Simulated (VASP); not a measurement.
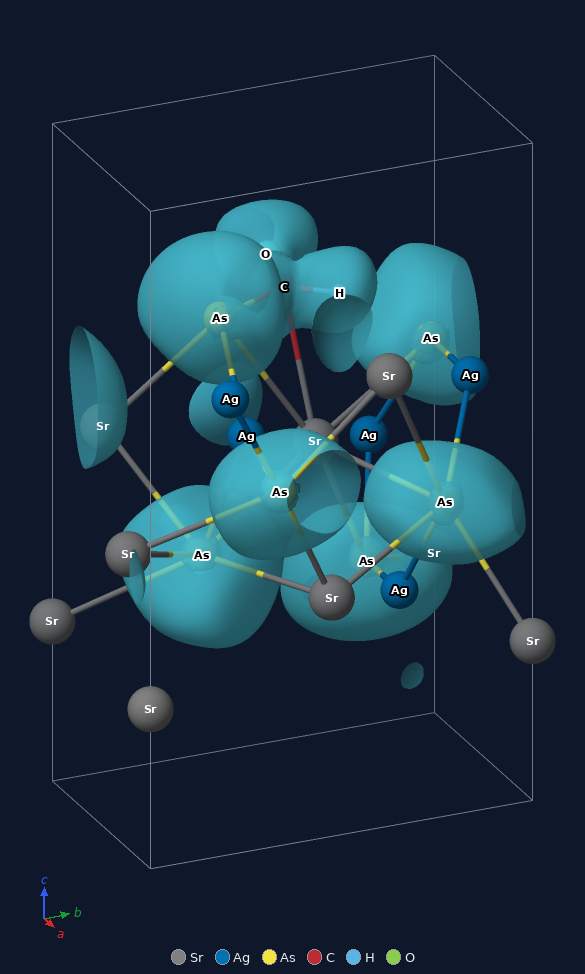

Sr6Ag6As6HCO (slab). Isosurface of the ELF at 0.65 (cyan), seen slightly off an axis. Core shells and regions of very low density are left out. Sticks mark near contacts.

Not relaxed (largest force 1.0 eV/Å).

Theory: VASP, Kohn-Sham DFT of a periodic cell, PBE with D3(BJ), VASP PAW PBE potentials, recommended.

Core electrons are frozen (PAW), and the valence fields are smoothed inside the atomic spheres.

Input file:

```
PREC     = Accurate       # precision mode
ENCUT    = 520            # plane-wave cutoff, eV
EDIFF    = 1E-6           # SCF threshold, eV
ISMEAR   = -1             # smearing method
SIGMA    = 0.1            # smearing width, eV
LREAL    = Auto         
LASPH    = True           # aspherical terms in the spheres
NELM     = 100            # most SCF steps
ALGO     = Fast           # electronic algorithm
ISIF     = 2              # what is computed and relaxed
LWAVE    = False          # write WAVECAR
LCHARG   = True           # write CHGCAR
GGA      = PE             # functional
IVDW     = 12             # dispersion correction
LELF     = True           # ELF
LVHAR    = True         
NBANDS   = 100            # bands
```

Command:

```sh
cat potpaw_PBE.64/Sr_sv/POTCAR potpaw_PBE.64/Ag/POTCAR potpaw_PBE.64/As/POTCAR potpaw_PBE.64/C/POTCAR potpaw_PBE.64/H/POTCAR potpaw_PBE.64/O/POTCAR > POTCAR
mpirun -np 1 vasp_std > vasp.out
```

Describe the localisation domains.

The surface consists of one region on O in which the atom's valence shell and bonds are merged, five regions wrapped around As (the valence shell of each) and one joined region spread over several atoms (As, C, H), in which their bonds and any lone pairs are merged, counted in one cell of 21 atoms. Counts are for one cell; the picture repeats the cell along the surface.

Values along the shortest contacts:
C–H (1.12 Å): the ELF climbs to about 1 towards the hydrogen, as it does in any bond to H; a covalent bond by its length. C–O (1.28 Å): the ELF peaks at about 0.85 between the atoms.

Time and hardware: the PBE+D3(BJ) single point behind this (21 atoms in its input) needed 10 min of wall time on one MPI rank of AMD EPYC 9R45 (Zen 5). The host was shared with other jobs.
